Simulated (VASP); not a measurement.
# Which native defect does NbAs form most easily?, part 2 of 5

Wanted: a map of the native defects of NbAs, all in one supercell and at one level. The start is a cell from a database of measured crystal structures.

VASP 6.6.1, plane waves and PAW; the level of theory is named at each step.

So far. Step 2 (Relaxing the host crystal): The run ended after 7 ionic steps, 0.033 eV below its first step, once forces and stress met EDIFFG = -0.02.

### 3. The supercell without the defect

Level of this step: PBE; plane waves and PAW (Nb_pv, As) (VASP).

System of this step: NbAs. The cell holds 48 atoms: 24 Nb and 24 As. Cell: a = 12.783 Å, b = 12.783 Å, c = 19.174 Å, α = 148.4°, β = 148.4°, γ = 45.3°. It derives from NbAs.

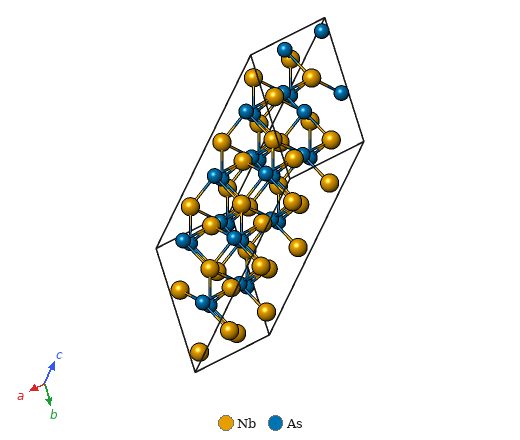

The cell of this step (niobium orange, arsenic blue). Bonds to atoms that aren't drawn are left out. Some periodic images of atoms are drawn too.

The same cell, mesh and cutoff without the defect give the energy to subtract and, in a gapped host, the band edges to count from, so that most errors cancel.

INCAR

```
SYSTEM = NbAs
PREC = Normal
ENCUT = 300
EDIFF = 1E-05
NELM = 120
ISMEAR = 1
SIGMA = 0.2
LREAL = Auto
ALGO = Fast
GGA = PE
NBANDS = 232
LASPH = .TRUE.
LORBIT = 11
LWAVE = .FALSE.
LCHARG = .FALSE.
KPAR = 4
NCORE = 2
```

POSCAR

```
NbAs
1.0
   -3.4794678744      3.4794678744     11.7977972374
    3.4794678744     -3.4794678744     11.7977972374
    5.2192018116      5.2192018116    -17.6966958561
Nb As
24 24
Direct
    0.2494725326      0.4994725327      0.1666666667
    0.2494725327      0.4994725327      0.5000000000
    0.2494725327      0.4994725327      0.8333333333
    0.2494725327      0.9994725327      0.1666666667
    0.2494725327      0.9994725327      0.5000000000
    0.2494725327      0.9994725327      0.8333333333
    0.7494725326      0.4994725327      0.1666666667
    0.7494725326      0.4994725326      0.5000000000
    0.7494725327      0.4994725327      0.8333333333
    0.7494725326      0.9994725327      0.1666666667
    0.7494725326      0.9994725327      0.5000000000
    0.7494725326      0.9994725327      0.8333333333
    0.3744725326      0.3744725327      0.0000000000
    0.3744725327      0.3744725326      0.3333333333
    0.3744725327      0.3744725326      0.6666666667
    0.3744725326      0.8744725326      0.0000000000
    0.3744725326      0.8744725326      0.3333333333
    0.3744725326      0.8744725326      0.6666666667
    0.8744725326      0.3744725326      0.0000000000
    0.8744725326      0.3744725327      0.3333333333
    0.8744725327      0.3744725326      0.6666666667
    0.8744725327      0.8744725327      0.0000000000
    0.8744725326      0.8744725326      0.3333333333
    0.8744725327      0.8744725326      0.6666666667
    0.4585274674      0.2085274674      0.1666666667
    0.4585274674      0.2085274673      0.5000000000
    0.4585274674      0.2085274674      0.8333333333
    0.4585274674      0.7085274674      0.1666666667
    0.4585274674      0.7085274674      0.5000000000
    0.4585274673      0.7085274674      0.8333333333
    0.9585274674      0.2085274674      0.1666666667
    0.9585274674      0.2085274673      0.5000000000
    0.9585274674      0.2085274674      0.8333333333
    0.9585274674      0.7085274674      0.1666666667
    0.9585274674      0.7085274673      0.5000000000
    0.9585274674      0.7085274674      0.8333333333
    0.0835274673      0.0835274674      0.0000000000
    0.0835274674      0.0835274673      0.3333333333
    0.0835274674      0.0835274673      0.6666666667
    0.0835274673      0.5835274674      0.0000000000
    0.0835274673      0.5835274674      0.3333333333
    0.0835274673      0.5835274674      0.6666666667
    0.5835274673      0.0835274674      0.0000000000
    0.5835274673      0.0835274674      0.3333333333
    0.5835274674      0.0835274673      0.6666666667
    0.5835274673      0.5835274674      0.0000000000
    0.5835274674      0.5835274674      0.3333333333
    0.5835274674      0.5835274674      0.6666666667
```

KPOINTS

```
Automatic mesh
0
Gamma
4 4 3
0 0 0
```

PAW data sets: Nb_pv and As (PBE family, release 64).

Run with:

```bash
> mpirun -np 8 vasp_std
```

The program printed:

```text
[banner, memory and clock lines left out]
running    8 mpi-ranks, on    1 nodes
 distrk:  each k-point on    2 cores,    4 groups
 distr:  one band on    2 cores,    1 groups

 POSCAR found type information on POSCAR NbAs
 POSCAR found :  2 types and      48 ions
 LDA part: xc-table for (Slater+PW92), standard interpolation
 POSCAR, INCAR and KPOINTS ok, starting setup
 FFT: planning ... GRIDC
 FFT: planning ... GRID_SOFT
 FFT: planning ... GRID
 WAVECAR not read
 entering main loop
       N       E                     dE             d eps       ncg     rms          rms(c)
DAV:   1     0.362564036104E+04    0.36256E+04   -0.13097E+05  8904   0.113E+03
DAV:   2    -0.429700649344E+02   -0.36686E+04   -0.35574E+04 10432   0.611E+02
DAV:   3    -0.388083084630E+03   -0.34511E+03   -0.32948E+03 12880   0.172E+02
DAV:   4    -0.410274564404E+03   -0.22191E+02   -0.21577E+02 11704   0.388E+01
DAV:   5    -0.411290692018E+03   -0.10161E+01   -0.99849E+00 12048   0.916E+00    0.944E+01
RMM:   6    -0.385542541031E+03    0.25748E+02   -0.10127E+02 10538   0.234E+01    0.266E+01
RMM:   7    -0.387762778206E+03   -0.22202E+01   -0.46088E+01 11961   0.993E+00    0.113E+01
RMM:   8    -0.387792770976E+03   -0.29993E-01   -0.41412E+00 12643   0.341E+00    0.120E+01
RMM:   9    -0.387001680657E+03    0.79109E+00   -0.11156E+01 12346   0.800E+00    0.487E+00
RMM:  10    -0.387054165629E+03   -0.52485E-01   -0.13173E+00 12131   0.218E+00    0.349E+00
RMM:  11    -0.386669164386E+03    0.38500E+00   -0.11898E+00 10751   0.305E+00    0.622E-01
RMM:  12    -0.386950619286E+03   -0.28145E+00   -0.21048E+00 11579   0.221E+00    0.336E+00
RMM:  13    -0.386698903412E+03    0.25172E+00   -0.54929E-01 10641   0.189E+00    0.145E+00
RMM:  14    -0.386695658951E+03    0.32445E-02   -0.37883E-01 10676   0.875E-01    0.418E-01
RMM:  15    -0.386705403417E+03   -0.97445E-02   -0.91925E-02 11805   0.432E-01    0.510E-01
RMM:  16    -0.386701860236E+03    0.35432E-02   -0.78945E-03 10875   0.211E-01    0.347E-01
RMM:  17    -0.386700045733E+03    0.18145E-02   -0.11176E-02 10922   0.203E-01    0.752E-02
RMM:  18    -0.386700389368E+03   -0.34364E-03   -0.41897E-03 11663   0.724E-02    0.411E-02
RMM:  19    -0.386700568881E+03   -0.17951E-03   -0.12844E-03 10726   0.430E-02    0.892E-02
RMM:  20    -0.386700643383E+03   -0.74501E-04   -0.65897E-04 10301   0.264E-02    0.994E-02
RMM:  21    -0.386700512552E+03    0.13083E-03   -0.36636E-04  9608   0.325E-02    0.536E-02
RMM:  22    -0.386700479063E+03    0.33489E-04   -0.51160E-04 10652   0.345E-02    0.123E-02
RMM:  23    -0.386700493597E+03   -0.14534E-04   -0.15059E-04  8762   0.141E-02    0.366E-03
RMM:  24    -0.386700499081E+03   -0.54846E-05   -0.62303E-05  6691   0.122E-02
   1 F= -.38670050E+03 E0= -.38672369E+03  d E =0.695660E-01
```

Elapsed: 10 min, on 8 MPI ranks of Intel Xeon 6975P-C (Granite Rapids), shared host; peak memory 5.5 GiB.

Parts of OUTCAR (step 3):

```text
  LATTYP: Found a base centered monoclinic cell.
 ALAT       =    18.8973162131
 B/A-ratio  =     0.5207840735
 C/A-ratio  =     0.5000000000
 COS(beta)  =    -0.2204722304

 Subroutine GETGRP returns: Found  2 space group operations
 (whereof  1 operations were pure point group operations)

The static configuration has the point symmetry C_1 .
 The point group associated with its full space group is C_1h.

 Found     17 irreducible k-points:

   k-points           NKPTS =     17   k-points in BZ     NKDIM =     17   number of bands    NBANDS=    232

   dimension x,y,z NGX =    54 NGY =   54 NGZ =   84
   dimension x,y,z NGXF=   108 NGYF=  108 NGZF=  168

   ENCUT  =  300.0 eV  22.05 Ry    4.70 a.u.  18.05 18.05 27.08*2*pi/ulx,y,z

   NELECT =     384.0000    total number of electrons

 E-fermi :   6.1486

 k-point     1 :       0.0000    0.0000    0.0000
  band No.  band energies     occupation
    ...
    188       5.5749      2.00038
    189       5.6124      2.00099
    190       5.6124      2.00099
    191       6.0887      1.48252
    192       6.0887      1.48246
    193       6.2110      0.49942
    194       6.2110      0.49934
    195       6.8246     -0.00002
    196       6.8717     -0.00000
    197       6.8718     -0.00000
    ...

 k-point     2 :       0.2500    0.0000    0.0000
  band No.  band energies     occupation
    ...
    188       5.6421      2.00200
    189       5.6606      2.00301
    190       5.8080      2.03684
    191       5.8604      2.06035
    192       5.9823      1.99534
    193       6.2362      0.33157
    194       6.3541     -0.05549
    195       6.4872     -0.03772
    196       6.6342     -0.00318
    197       6.6838     -0.00102
    ...

  Total       -1.3200034     -1.3200034     -3.6491977     -0.2159064      0.0391542      0.0391546
  in kB       -2.4677877     -2.4677877     -6.8222894     -0.4036438      0.0732001      0.0732007
  external PRESSURE =      -3.9192883 kB  Pullay stress =       0.0000000 kB

  energy-cutoff  :      300.00
  volume of cell :      856.99
      direct lattice vectors                 reciprocal lattice vectors
    -3.479467874  3.479467874 11.797797237     0.000000000  0.143700134  0.042380793
     3.479467874 -3.479467874 11.797797237     0.143700134  0.000000000  0.042380793
     5.219201812  5.219201812-17.696695856     0.095800089  0.095800089  0.000000000

 POSITION                                       TOTAL-FORCE (eV/Angst)
 -----------------------------------------------------------------------------------
      1.73973     -0.00000      5.88645         0.002791     -0.002765     -0.002601
      3.47947      1.73973     -0.01245         0.002791     -0.002765     -0.002601
      5.21920      3.47947     -5.91134         0.002791     -0.002765     -0.002601
      3.47947     -1.73973     11.78535         0.002791     -0.002765     -0.002601
      5.21920      0.00000      5.88645         0.002791     -0.002765     -0.002601
      6.95894      1.73973     -0.01245         0.002791     -0.002765     -0.002601
      0.00000      1.73973     11.78535         0.002791     -0.002765     -0.002601
      1.73973      3.47947      5.88645         0.002791     -0.002765     -0.002601
      3.47947      5.21920     -0.01245         0.002791     -0.002765     -0.002601
      1.73973     -0.00000     17.68425         0.002791     -0.002765     -0.002601
      3.47947      1.73973     11.78535         0.002791     -0.002765     -0.002601
      5.21920      3.47947      5.88645         0.002791     -0.002765     -0.002601
      0.00000     -0.00000      8.83590        -0.002765      0.002791     -0.002601
      1.73973      1.73973      2.93700        -0.002765      0.002791     -0.002601
      3.47947      3.47947     -2.96190        -0.002765      0.002791     -0.002601
      1.73973     -1.73973     14.73480        -0.002765      0.002791     -0.002601
      3.47947     -0.00000      8.83590        -0.002765      0.002791     -0.002601
      5.21920      1.73973      2.93700        -0.002765      0.002791     -0.002601
     -1.73973      1.73973     14.73480        -0.002765      0.002791     -0.002601
      0.00000      3.47947      8.83590        -0.002765      0.002791     -0.002601
      1.73973      5.21920      2.93700        -0.002765      0.002791     -0.002601
      0.00000      0.00000     20.63370        -0.002765      0.002791     -0.002601
      1.73973      1.73973     14.73480        -0.002765      0.002791     -0.002601
      3.47947      3.47947      8.83590        -0.002765      0.002791     -0.002601
      0.00000      1.73973      4.92033         0.000408     -0.000434      0.002601
      1.73973      3.47947     -0.97857         0.000408     -0.000434      0.002601
      3.47947      5.21920     -6.87747         0.000408     -0.000434      0.002601
      1.73973      0.00000     10.81923         0.000408     -0.000434      0.002601
      3.47947      1.73973      4.92033         0.000408     -0.000434      0.002601
      5.21920      3.47947     -0.97857         0.000408     -0.000434      0.002601
     -1.73973      3.47947     10.81923         0.000408     -0.000434      0.002601
     -0.00000      5.21920      4.92033         0.000408     -0.000434      0.002601
      1.73973      6.95894     -0.97857         0.000408     -0.000434      0.002601
      0.00000      1.73973     16.71813         0.000408     -0.000434      0.002601
      1.73973      3.47947     10.81923         0.000408     -0.000434      0.002601
      3.47947      5.21920      4.92033         0.000408     -0.000434      0.002601
      0.00000     -0.00000      1.97088        -0.000434      0.000408      0.002601
      1.73973      1.73973     -3.92802        -0.000434      0.000408      0.002601
[...]
-----------------------------------------------------------------------------------
    total drift:                                0.012007      0.012021      0.033647

  FREE ENERGIE OF THE ION-ELECTRON SYSTEM (eV)
  ---------------------------------------------------
  free  energy   TOTEN  =      -386.7004990815 eV

  energy  without entropy=     -386.7700650332  energy(sigma->0) =     -386.72368773

 total charge
# of ion       s       p       d       tot
------------------------------------------
    1        0.300   6.314   3.057   9.670
    2        0.300   6.314   3.057   9.670
    3        0.300   6.314   3.057   9.670
    4        0.300   6.314   3.057   9.670
    5        0.300   6.314   3.057   9.670
    6        0.300   6.314   3.057   9.670
    7        0.300   6.314   3.057   9.670
    8        0.300   6.314   3.057   9.670
    9        0.300   6.314   3.057   9.670
   10        0.300   6.314   3.057   9.670
   11        0.300   6.314   3.057   9.670
   12        0.300   6.314   3.057   9.670
   13        0.300   6.314   3.057   9.670
   14        0.300   6.314   3.057   9.670
   15        0.300   6.314   3.057   9.670
   16        0.300   6.314   3.057   9.670
   17        0.300   6.314   3.057   9.670
   18        0.300   6.314   3.057   9.670
   19        0.300   6.314   3.057   9.670
   20        0.300   6.314   3.057   9.670
   21        0.300   6.314   3.057   9.670
   22        0.300   6.314   3.057   9.670
   23        0.300   6.314   3.057   9.670
   24        0.300   6.314   3.057   9.670
   25        1.199   1.622   0.071   2.892
   26        1.199   1.622   0.071   2.892
   27        1.199   1.622   0.071   2.892
   28        1.199   1.622   0.071   2.892
   29        1.199   1.622   0.071   2.892
   30        1.199   1.622   0.071   2.892
   31        1.199   1.622   0.071   2.892
   32        1.199   1.622   0.071   2.892
   33        1.199   1.622   0.071   2.892
   34        1.199   1.622   0.071   2.892
   35        1.199   1.622   0.071   2.892
   36        1.199   1.622   0.071   2.892
   37        1.199   1.622   0.071   2.892
[...]
--------------------------------------------------
tot         35.980 190.464  75.062 301.507

[... 7 further parts left out ...]
```

Numbers from this step:

| Quantity | Value |
| --- | --- |
| electronic cycles | 24 |
| electrons | 384 |
| free energy (TOTEN) | -386.7005 eV |
| energy at zero smearing | -386.7237 eV |
| Fermi energy | 6.149 eV |

A spacing of under 0.3 eV between levels on this mesh is not given as a gap, since the run was smeared as a metal.

The host is treated as a metal, as its relaxation found a gap under 0.3 eV or none, and only the neutral defect is run.

(Part 2 of 5 ends here.)

[Lines on the potential files, build, host, timing and source positions are cut from VASP's logs without a mark.]

[Logs are printed without paths, hosts, clocks, repeated set-up lines and the standing remarks that a program may print on its own settings, such as how far it seeks lower states.]

[Hosts, paths, dates, database ids (printed as entryN), source tags and the programs' standing remarks are cut or masked in the printed files.]

[Runs that stopped without an error message from VASP are left out.]

[In band tables of VASP the shares of atoms and orbitals are scaled to a sum of 1 inside the atoms' spheres.]
